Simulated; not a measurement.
# AlCo (Pm-3m): modes against biaxial strain in the (111) plane

Aim: how do the optical modes of AlCo (Pm-3m) shift and split under this strain?

Calculated with an electronic-structure code; DFT PBEsol, scalar-relativistic, plane waves, PAW; PAW set soft_1.

### Step 1. The structure

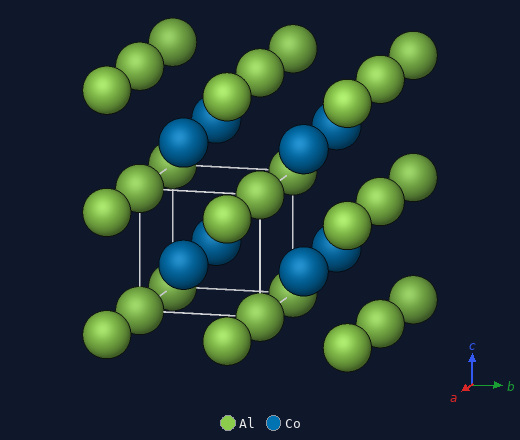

Start, viewed slightly off an axis; aluminium green, cobalt blue. 2×2×2 cells are drawn. Some periodic images of atoms are drawn too.

Coordinates:

```cif
data_structure
_symmetry_space_group_name_H-M 'P 1'
_symmetry_Int_Tables_number 1
_cell_length_a 2.8194
_cell_length_b 2.8194
_cell_length_c 2.8194
_cell_angle_alpha 90.000
_cell_angle_beta 90.000
_cell_angle_gamma 90.000
_cell_volume 22.41
loop_
_atom_site_label
_atom_site_type_symbol
_atom_site_fract_x
_atom_site_fract_y
_atom_site_fract_z
_atom_site_occupancy
Al1 Al 0.00000 0.00000 0.00000 1
Co2 Co 0.50000 0.50000 0.50000 1
```

### Step 2. Relaxation

Harmonic phonons are second derivatives at a point where the forces vanish, and they are wanted at zero stress, so atoms and cell are relaxed first.

File input.yaml:

```yaml
crystal:
  lattice:
    - [2.81940321, 0.0, 0.0]
    - [0.0, 2.81940321, 0.0]
    - [0.0, 0.0, 2.81940321]
  atoms:
    - { symbol: Al, position: [0.0, 0.0, 0.0] }
    - { symbol: Co, position: [0.5, 0.5, 0.5] }
kpoints:
  mp_grid: { grid: [14, 14, 14] }
hamiltonian:
  xc: pbesol
  pseudopotentials: { kind: paw, paw: { folder: soft_1 }, xc_functional: pbe }
scf:
  occupations: { method: gaussian, width: 0.1 }
output:
  forces: true
  stress: true
  eigenvalues: true
  write_density: true
  write_potential: true
  elf: true
  volumetric_format: npy
relax:
  adjacent_minimum: "off"
  f_tol: 0.005
  max_steps: 80
  cell: { stress_tol: 0.05 }
```

Command:

```sh
$ dft run input.yaml --threads 4 --pin off --max-ram 10240MiB --backend cpu --events-out ev --progress --plain --runs-dir out
```

Numbers of over 12 decimals in the logs are rounded to 6 here.

The program printed:

```text
Engine: dft, aarch64-unknown-linux-gnu
Pseudopotentials: kind: paw
Pseudopotential: Al, paw, valence charge 3, recommended cutoff 420 eV (normal), soft_1/Al.paw
Pseudopotential: Co, paw, valence charge 17, recommended cutoff 420 eV (normal), soft_1/Co.paw
Functional definition: PBEsol
  exchange = pbesol_x
  correlation = pbesol_c
Crystal: 2 atoms, lattice volume = 22.412 Å³
Basis set: ecut = 420 eV, 461 PW (Γ), exchange–correlation on 40×40×40 points (8 copies of the dense FFT grid, shifted against one another)
Bands: 14, of which v1, the nominal top of the filled ones, is band 10 counted from 1 (9 counted from 0)
Symmetry: 48 space group operations
Space group: Pm-3m (ITA 221), of the structure as read, at distance tolerance 2.8e-5 Å
k-points: 120 of 2744
Non-local potential: Al, projectors of the file, l = 0: 2, l = 1: 2, l = 2: 1
Non-local potential: Co, projectors of the file, l = 0: 3, l = 1: 2, l = 2: 3, l = 3: 1
PAW form: soft (Blöchl's): semilocal exchange-correlation on the pseudo side does not see the compensation charge
PAW frozen core: Al, regenerated for the run's functional, and the local potential with it (the file was generated under x = pbe(κ = 0.804, μ = 0.219515), c = pbe(β = 0.066725))
PAW frozen core: Co, regenerated for the run's functional, and the local potential with it (the file was generated under x = pbe(κ = 0.804, μ = 0.219515), c = pbe(β = 0.066725))
PAW one-centre angular grid: Al, 110 points (default); XC on 64 Gauss nodes
PAW one-centre angular grid: Co, 590 points (default); XC on 64 Gauss nodes
Initial density: superposition of atomic densities (chi_scale 0.1, normalization cell, long waves kept (reshape's long-wave potential 0.00 eV rms))
Initial wavefunctions: pseudopotential atomic-orbital guess
Functional: x = pbesol(κ = 0.804, μ = 0.123457), c = pbesol(β = 0.046)
SCF iter   1: F=—  HF=-5618.994097 eV  |F-HF|=—  |Δ(HF+E_count)|=         —  Δρ=6.93e-2  dr2=9.17e-1  ethr=3.10e-3  ⟨swp⟩=4.1  Hψ=7736  notcnv=0
preconditioner: auto → none  [metal: Δε(μ)=0.079 eV  Ē_g=8.725 eV  σ=0.100 eV  W_gap=0.41  n_scr=6 (ndim 8)  ℏωp=27.2 eV  f_vac=0.000  D(μ)=0.61/eV (n_scr^D=0)  sad-step TF]
SCF iter   2: F=—  HF=-5618.979806 eV  |F-HF|=—  |Δ(HF+E_count)|=   1.43e-2  Δρ=7.49e-2  dr2=1.10e0  ethr=3.10e-3  ⟨swp⟩=1.0  Hψ=2644  notcnv=0
SCF iter   3: F=—  HF=-5618.789151 eV  |F-HF|=—  |Δ(HF+E_count)|=   1.91e-1  Δρ=1.38e-2  dr2=3.69e-2  ethr=3.10e-3  ⟨swp⟩=2.2  Hψ=2317  notcnv=0
SCF iter   4: F=—  HF=-5618.782590 eV  |F-HF|=—  |Δ(HF+E_count)|=   6.56e-3  Δρ=5.56e-3  dr2=5.25e-3  ethr=1.85e-4  ⟨swp⟩=1.2  Hψ=2564  notcnv=0  defer=8
SCF iter   5: F=—  HF=-5618.781528 eV  |F-HF|=—  |Δ(HF+E_count)|=   1.06e-3  Δρ=6.92e-4  dr2=9.75e-5  ethr=2.63e-5  ⟨swp⟩=1.1  Hψ=1724  notcnv=0  defer=8
SCF iter   6: F=—  HF=-5618.781516 eV  |F-HF|=—  |Δ(HF+E_count)|=   1.15e-5  Δρ=6.15e-5  dr2=5.05e-7  ethr=4.87e-7  ⟨swp⟩=2.2  Hψ=2202  notcnv=0  defer=8
SCF iter   7: F=-5618.781516 eV  HF=-5618.781516 eV  |F-HF|=6.97e-9  |Δ(HF+E_count)|=   2.87e-7  Δρ=6.80e-6  dr2=7.51e-9  ethr=5.00e-10  ⟨swp⟩=8.6  Hψ=11024  notcnv=0
SCF 1 converged in 7 iterations: F = -5618.781516 eV  dr2 = 7.51e-9
  greatest PAW one-centre occupation: 1.001 electrons in one spin orbital (limit 2), on the Co atom at site 1 (counted from 0), in its partial waves of l = 1
relax step   1: F+E_penalty+E_count = -5618.78151591 eV  Δ(F+E_penalty+E_count) = +0.000e0 eV  max|allowed force component| = 2.590e-29 eV/Å  Δτ_max = 0.0000 Å  P = +0.625 GPa  Ω = 22.412 Å³  (7 SCF iters, dr2 threshold 1.00e-7 eV, accepted)
Crystal: 2 atoms, lattice volume = 22.451 Å³
Initial density: handed on by an earlier stage of this run
Initial wavefunctions: those handed on with the density
iter 1 solved again at ethr=1.51e-8 eV; its pass at ethr=3.10e-3 eV (dr2=3.03e-6 eV) is discarded
SCF iter   1: F=—  HF=-5618.781583 eV  |F-HF|=—  |Δ(HF+E_count)|=         —  Δρ=1.58e-4  dr2=3.81e-6  ethr=1.51e-8  ⟨swp⟩=2.0  Hψ=9606  notcnv=0
preconditioner: auto → none  [metal: Δε(μ)=0.071 eV  Ē_g=8.499 eV  σ=0.100 eV  W_gap=0.35  n_scr=6 (ndim 8)  ℏωp=27.1 eV  f_vac=0.000  D(μ)=0.67/eV (n_scr^D=6)]
SCF iter   2: F=—  HF=-5618.781610 eV  |F-HF|=—  |Δ(HF+E_count)|=   2.73e-5  Δρ=4.08e-5  dr2=2.37e-7  ethr=1.51e-8  ⟨swp⟩=1.3  Hψ=1814  notcnv=0
iter 3 did not close the SCF: its close was put off for the readings that it lacked (scf_convergence_deferred on its scf_iter line)
SCF iter   3: F=-5618.781610 eV  HF=-5618.781610 eV  |F-HF|=9.15e-9  |Δ(HF+E_count)|=   1.14e-7  Δρ=7.94e-6  dr2=8.72e-9  ethr=1.19e-9  ⟨swp⟩=2.0  Hψ=2344  notcnv=0
iter 4 did not close the SCF: its close was put off for the readings that it lacked (scf_convergence_deferred on its scf_iter line)
SCF iter   4: F=-5618.781610 eV  HF=-5618.781610 eV  |F-HF|=3.04e-10  |Δ(HF+E_count)|=   1.92e-9  Δρ=2.27e-6  dr2=6.22e-10  ethr=4.36e-11  ⟨swp⟩=2.4  Hψ=2562  notcnv=0
iter 5 did not close the SCF: its close was put off for the readings that it lacked (scf_convergence_deferred on its scf_iter line)
SCF iter   5: F=-5618.781610 eV  HF=-5618.781610 eV  |F-HF|=2.73e-12  |Δ(HF+E_count)|=  2.82e-11  Δρ=7.54e-8  dr2=6.35e-13  ethr=3.11e-12  ⟨swp⟩=1.0  Hψ=1695  notcnv=0
SCF iter   6: F=-5618.781610 eV  HF=-5618.781610 eV  |F-HF|=9.09e-13  |Δ(HF+E_count)|=  2.73e-12  Δρ=3.77e-9  dr2=1.84e-15  ethr=1.00e-12  ⟨swp⟩=3.3  Hψ=6271  notcnv=0
SCF 2 converged in 6 iterations: F = -5618.781610 eV  dr2 = 1.84e-15
relax step   2: F+E_penalty+E_count = -5618.78160979 eV  Δ(F+E_penalty+E_count) = -9.387e-5 eV  max|allowed force component| = 5.193e-30 eV/Å  Δτ_max = 0.0000 Å  P = +0.277 GPa  Ω = 22.451 Å³  energy of the carried Pulay correction = -1.820e-5 eV  (6 SCF iters, dr2 threshold 2.00e-7 eV, accepted)
Crystal: 2 atoms, lattice volume = 22.483 Å³
iter 1 solved again at ethr=1.03e-8 eV; its pass at ethr=3.10e-3 eV (dr2=2.06e-6 eV) is discarded
SCF iter   1: F=—  HF=-5618.781595 eV  |F-HF|=—  |Δ(HF+E_count)|=         —  Δρ=1.30e-4  dr2=2.56e-6  ethr=1.03e-8  ⟨swp⟩=2.0  Hψ=9606  notcnv=0
preconditioner: auto → none  [metal: Δε(μ)=0.072 eV  Ē_g=8.488 eV  σ=0.100 eV  W_gap=0.36  n_scr=6 (ndim 8)  ℏωp=27.1 eV  f_vac=0.000  D(μ)=0.68/eV (n_scr^D=6)]
iter 2 did not close the SCF: its close was put off for the readings that it lacked (scf_convergence_deferred on its scf_iter line)
SCF iter   2: F=-5618.781623 eV  HF=-5618.781623 eV  |F-HF|=1.31e-7  |Δ(HF+E_count)|=   2.75e-5  Δρ=3.32e-5  dr2=1.54e-7  ethr=1.03e-8  ⟨swp⟩=1.5  Hψ=1937  notcnv=0
iter 3 did not close the SCF: its close was put off for the readings that it lacked (scf_convergence_deferred on its scf_iter line)
SCF iter   3: F=-5618.781623 eV  HF=-5618.781623 eV  |F-HF|=5.30e-9  |Δ(HF+E_count)|=   8.22e-8  Δρ=6.33e-6  dr2=5.36e-9  ethr=7.69e-10  ⟨swp⟩=2.0  Hψ=2370  notcnv=0
iter 4 did not close the SCF: its close was put off for the readings that it lacked (scf_convergence_deferred on its scf_iter line)
SCF iter   4: F=-5618.781623 eV  HF=-5618.781623 eV  |F-HF|=2.20e-10  |Δ(HF+E_count)|=   1.41e-9  Δρ=1.91e-6  dr2=4.45e-10  ethr=2.68e-11  ⟨swp⟩=2.1  Hψ=2528  notcnv=0
iter 5 did not close the SCF: its close was put off for the readings that it lacked (scf_convergence_deferred on its scf_iter line)
SCF iter   5: F=-5618.781623 eV  HF=-5618.781623 eV  |F-HF|=1.82e-12  |Δ(HF+E_count)|=  2.36e-11  Δρ=4.36e-8  dr2=2.04e-13  ethr=2.22e-12  ⟨swp⟩=1.1  Hψ=1699  notcnv=0
SCF iter   6: F=-5618.781623 eV  HF=-5618.781623 eV  |F-HF|=1.82e-12  |Δ(HF+E_count)|=    0.00e0  Δρ=3.01e-9  dr2=8.68e-16  ethr=1.00e-12  ⟨swp⟩=3.3  Hψ=6247  notcnv=0
SCF 3 converged in 6 iterations: F = -5618.781623 eV  dr2 = 8.68e-16
relax step   3: F+E_penalty+E_count = -5618.78162289 eV  Δ(F+E_penalty+E_count) = -1.311e-5 eV  max|allowed force component| = 3.123e-30 eV/Å  Δτ_max = 0.0000 Å  P = +0.001 GPa  Ω = 22.483 Å³  energy of the carried Pulay correction = -3.272e-5 eV  (6 SCF iters, dr2 threshold 1.92e-7 eV, accepted)
Initial wavefunctions: pseudopotential atomic-orbital guess (no wavefunctions were taken with the density)
iter 1 solved again at ethr=1.39e-8 eV; its pass at ethr=3.10e-3 eV (dr2=2.78e-6 eV) is discarded
SCF iter   1: F=—  HF=-5618.781622 eV  |F-HF|=—  |Δ(HF+E_count)|=         —  Δρ=3.73e-6  dr2=1.09e-9  ethr=1.39e-8  ⟨swp⟩=3.0  Hψ=12737  notcnv=0
preconditioner: auto → none  [metal: Δε(μ)=0.071 eV  Ē_g=8.488 eV  σ=0.100 eV  W_gap=0.35  n_scr=6 (ndim 8)  ℏωp=27.1 eV  f_vac=0.000  D(μ)=0.68/eV (n_scr^D=6)]
SCF iter   2: F=—  HF=-5618.781648 eV  |F-HF|=—  |Δ(HF+E_count)|=   2.60e-5  Δρ=1.96e-6  dr2=1.93e-10  ethr=5.44e-12  ⟨swp⟩=2.0  Hψ=2912  notcnv=0
iter 3 did not close the SCF: its close was put off for the readings that it lacked (scf_convergence_deferred on its scf_iter line)
SCF iter   3: F=-5618.781648 eV  HF=-5618.781648 eV  |F-HF|=1.36e-11  |Δ(HF+E_count)|=  9.55e-11  Δρ=5.44e-7  dr2=1.39e-11  ethr=1.00e-12  ⟨swp⟩=2.8  Hψ=2441  notcnv=0
iter 4 did not close the SCF: its close was put off for the readings that it lacked (scf_convergence_deferred on its scf_iter line)
SCF iter   4: F=-5618.781648 eV  HF=-5618.781648 eV  |F-HF|=0.00e0  |Δ(HF+E_count)|=  1.18e-11  Δρ=9.22e-8  dr2=8.15e-13  ethr=1.00e-12  ⟨swp⟩=1.0  Hψ=1680  notcnv=0
iter 5 did not close the SCF: its close was put off for the readings that it lacked (scf_convergence_deferred on its scf_iter line)
SCF iter   5: F=-5618.781648 eV  HF=-5618.781648 eV  |F-HF|=1.82e-12  |Δ(HF+E_count)|=    0.00e0  Δρ=2.61e-8  dr2=3.28e-14  ethr=1.00e-12  ⟨swp⟩=1.0  Hψ=1680  notcnv=0
iter 6 did not close the SCF: its close was put off for the readings that it lacked (scf_convergence_deferred on its scf_iter line)
SCF iter   6: F=-5618.781648 eV  HF=-5618.781648 eV  |F-HF|=2.73e-12  |Δ(HF+E_count)|=  9.09e-13  Δρ=3.03e-9  dr2=1.72e-15  ethr=1.00e-12  ⟨swp⟩=1.0  Hψ=1680  notcnv=0
SCF iter   7: F=-5618.781648 eV  HF=-5618.781648 eV  |F-HF|=9.09e-13  |Δ(HF+E_count)|=    0.00e0  Δρ=1.23e-9  dr2=2.64e-16  ethr=1.00e-12  ⟨swp⟩=1.9  Hψ=4293  notcnv=0
SCF 4 converged in 7 iterations: F = -5618.781648 eV  dr2 = 2.64e-16
relax step   4: F+E_penalty+E_count = -5618.78164758 eV  Δ(F+E_penalty+E_count) = -2.469e-5 eV  max|allowed force component| = 1.035e-30 eV/Å  Δτ_max = 0.0000 Å  P = +0.003 GPa  Ω = 22.483 Å³  stress off target by 2.76e-3 GPa  SCF on the basis re-selected at this cell (its energy is not comparable with the rows above)  (7 SCF iters)
basis re-selected at this cell: Δ(F+E_penalty+E_count) = -2.469e-5 eV, ΔP = +0.001 GPa vs the last step (what re-selecting the basis moved, of the pressure what is left beyond the Pulay correction that the steps carried, after the strain that the cell walked since its last selection, with what the two solves' SCF thresholds leave and, on support functions, any second-order correction that the steps lacked; it is no m [...]
SCF converged after 7 iterations
Free energy (F): -5618.781648 eV
Harris-Foulkes:  -5618.781648 eV  (|F-HF|=9.09e-13)
Internal energy: -5618.778269 eV  (E = F + TS)
E sigma→0 (E₀):  -5618.779958 eV
Entropy (-TS):   -0.003378 eV (-1.689 meV/atom)
Fermi energy:    14.859799 eV
--- Per-component energies (eV) ---
  E_band       = -276.501100
  E_kinetic    = 323.195128
  E_local      = -3456.899952  (includes V_loc(G=0)·N_el)
  E_nonlocal   = 450.211349
  E_hartree    = 1562.408173
  E_xc         = -131.757735
  E_vxc        = -151.246165  (∫ρ·V_xc dr)
  E_paw        = -2000.614351  (= ΣΔE_a)
  E_vpaw       = -566.577810  (= ΣTr[D̂ρ^β])
  E_aug_tail   = 0.000002  (compensation charges beyond the density's cutoff)
  E_ewald      = -2365.528443
  E_core_change = 0.207559  (= ΣΔE_core)
  E_smearing   = -0.003378  (= −TS)
  E_closure    = 0.000000  (closes the sum)
  Σ components = -5618.781648   (vs F -5618.781648, Δ=0.00e0)
--- Forces (eV/Å), atoms counted from 1 ---
  atom   1  Al     0.00000000     0.00000000     0.00000000
  atom   2  Co     0.00000000     0.00000000     0.00000000
  max |Σ_I F_I| component: 2.17e-30 eV/Å
--- Stress (GPa, compression-positive) ---
        0.002759       0.000000      -0.000000
        0.000000       0.002759       0.000000
       -0.000000       0.000000       0.002759
  P = ⅓ Tr σ = 0.0028 GPa (0.028 kbar)
--- Band table (eV; the first three rows and the last of 120) ---
  k-point 0: bands = [... 6 lower, 11.7175, 14.0008, 14.0008, 14.0008, 20.9327, 20.9327, 20.9327, 23.6878]
  k-point 1: bands = [... 6 lower, 11.7456, 13.9456, 13.9456, 14.0066, 19.9976, 21.0711, 21.0711, 23.6711]
  k-point 2: bands = [... 6 lower, 11.8257, 13.7981, 13.7981, 14.0231, 18.4451, 21.4690, 21.4690, 23.6219]
  k-point 119: bands = [... 6 lower, 10.7711, 14.6321, 14.6321, 17.1810, 17.1810, 17.1810, 19.2478, 20.3834]
--- Relaxed structure (3 steps of the walk, 3 accepted, 1 SCFs on fresh bases) ---
  F+E_penalty+E_count = -5618.78164758 eV   max|allowed force component| = 1.035e-30 eV/Å   (the final SCF, on the basis selected at the relaxed cell)
  cell:  # Å, volume = 22.4832 Å³
    - [2.822407, 0, 0]
    - [0, 2.822407, 0.0]
    - [0, 0.0, 2.822407]
  atoms:
    - { symbol: Al, position: [0, 0, 0] }
    - { symbol: Co, position: [0.5, 0.5, 0.5] }
```

Run time: 2.4 s. Hardware: 4 threads of Arm Neoverse V2, shared host; peak memory 0.33 GiB; 8.1 s of CPU time.

This run has no spin polarisation, although Co can carry a moment.

The steps of the relaxation:

```tsv
step	energy less that of the first step (eV)	largest force component (eV/Å)	pressure (GPa)	volume (Å³)
1	0.0000	0.0000	0.62	22.41
2	-0.0001	0.0000	0.28	22.45
3	-0.0001	0.0000	0.00	22.48
4*	-0.0001	0.0000	0.00	22.48
```

Relaxation steps marked * repeat the geometry before them on a plane-wave basis chosen anew for their cell, so energy and pressure can jump there.

Forces are held to the 48 operations that the run works with; a distortion that breaks them can't arise in this run.

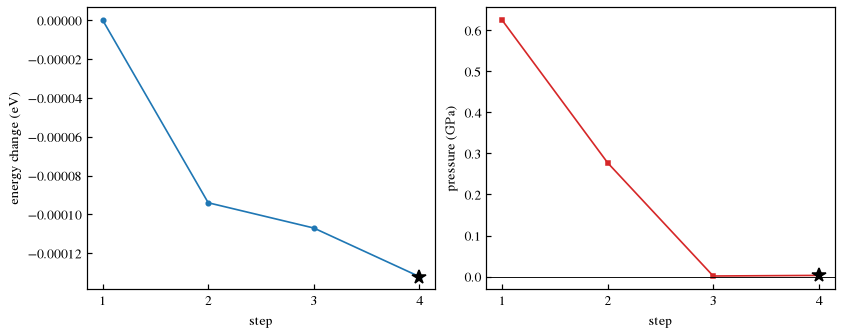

Energy and pressure along the relaxation. Stars mark steps on a basis chosen anew.

```tsv
conventional cell, symmetrised	before	after	change
a (Å)	2.819	2.822	+0.1 %
b (Å)	2.819	2.822	+0.1 %
c (Å)	2.819	2.822	+0.1 %
volume (Å³/atom)	11.21	11.24	+0.3 %
```

Final coordinates:

```xyz
2
Lattice="2.8224 0.0000 0.0000 0.0000 2.8224 0.0000 0.0000 0.0000 2.8224" Properties=species:S:1:pos:R:3 pbc="T T T"
Al    0.0000    0.0000    0.0000
Co    1.4112    1.4112    1.4112
```

Numbers from this step:

```yaml
pressure: 0.002759 GPa
volume_per_atom: 11.24 Å³
gap_on_the_k_mesh: 0 eV
```

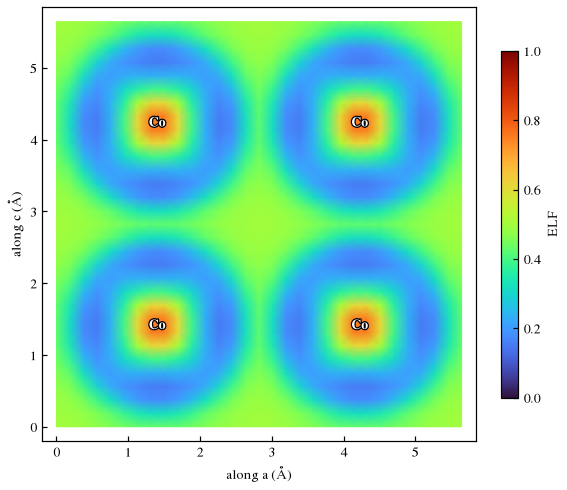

ELF in the ac plane at fractional y = 0.500, with atoms of Co within 0.2 Å of it. It is the smooth field of the valence electrons, not physical close to the nuclei.

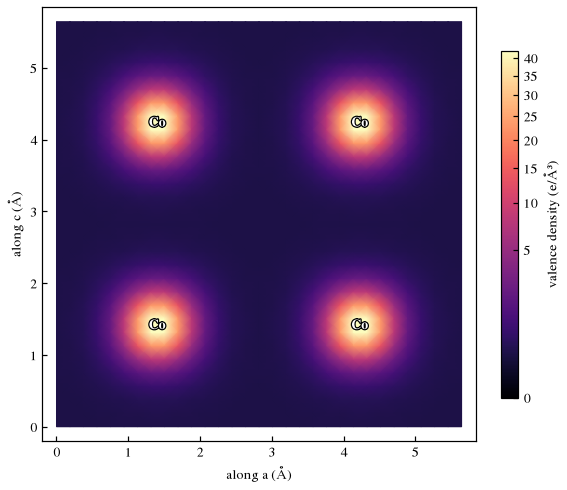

Valence density in the ac plane at fractional y = 0.500, with atoms of Co within 0.2 Å of it. It is the smooth field of the valence electrons, not physical close to the nuclei. The colour scale is stretched toward low values.

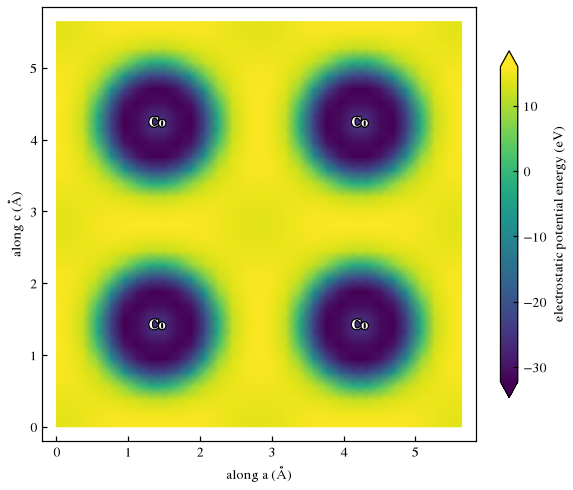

Electrostatic potential energy in the ac plane at fractional y = 0.500, with atoms of Co within 0.2 Å of it. With pseudopotentials it is smooth inside the atoms' cores, unlike the true potential.

In this step the volume went from 11.21 to 11.24 Å³/atom.

### Step 3. Tight relaxation

Phonons need small forces and stress, so the relaxation is finished with tight tolerances on 16×16×16 k points.

File input.yaml:

```yaml
crystal:
  lattice:
    - [2.8224065082, 0.0, 0.0]
    - [0.0, 2.8224065082, 0.0]
    - [0.0, 0.0, 2.8224065082]
  atoms:
    - { symbol: Al, position: [0.0, 0.0, 0.0] }
    - { symbol: Co, position: [0.5, 0.5, 0.5] }
kpoints:
  mp_grid: { grid: [16, 16, 16] }
hamiltonian:
  xc: pbesol
  pseudopotentials: { kind: paw, paw: { folder: soft_1 }, xc_functional: pbe }
scf:
  occupations: { method: methfessel_paxton, width: 0.2 }
output:
  forces: true
  stress: true
  eigenvalues: true
relax:
  adjacent_minimum: "off"
  f_tol: 0.001
  max_steps: 60
  cell: { stress_tol: 0.01 }
```

The program printed:

```text
[...]
Crystal: 2 atoms, lattice volume = 22.483 Å³
Basis set: ecut = 420 eV, 461 PW (Γ), exchange–correlation on 40×40×40 points (8 copies of the dense FFT grid, shifted against one another)
Bands: 14, of which v1, the nominal top of the filled ones, is band 10 counted from 1 (9 counted from 0)
Symmetry: 48 space group operations
[...]
k-points: 165 of 4096
[...]
k-point 164: bands = [... 6 lower, 10.7726, 14.6327, 14.6327, 17.1846, 17.1846, 17.1846, 19.2535, 20.3869]
--- Relaxed structure (3 steps of the walk, 3 accepted, 1 SCFs on fresh bases) ---
[...]
cell:  # Å, volume = 22.4785 Å³
    - [2.822209, 0, 0.0]
    - [0, 2.822209, 0]
    - [0.0, 0, 2.822209]
  atoms:
    - { symbol: Al, position: [0, 0, 0] }
    - { symbol: Co, position: [0.500000, 0.500000, 0.500000] }
[key lines of the parts left out:]
SCF converged after 5 iterations
Free energy (F): -5618.777913 eV
Fermi energy:    14.862561 eV
P = ⅓ Tr σ = 0.0005 GPa (0.005 kbar)
```

It took 2.7 s on 4 threads; peak memory 0.35 GiB.

Little changed from the start: no atom moved by 0.005 Å and no cell edge by 0.1 %.

This step gave:

```
pressure : 5.46e-4 GPa
```

The forces vanish by symmetry and the pressure is 0.001 GPa, within the tolerances set. The cell now holds 11.24 Å³/atom.

(Continued in part 2 of 2.)

[Logs are printed without paths, hosts, clocks, repeated set-up lines and the standing remarks that a program may print on its own settings, such as how far it seeks lower states.]

[Hosts, paths, dates, database ids (printed as entryN), source tags and the programs' standing remarks are cut or masked in the printed files.]
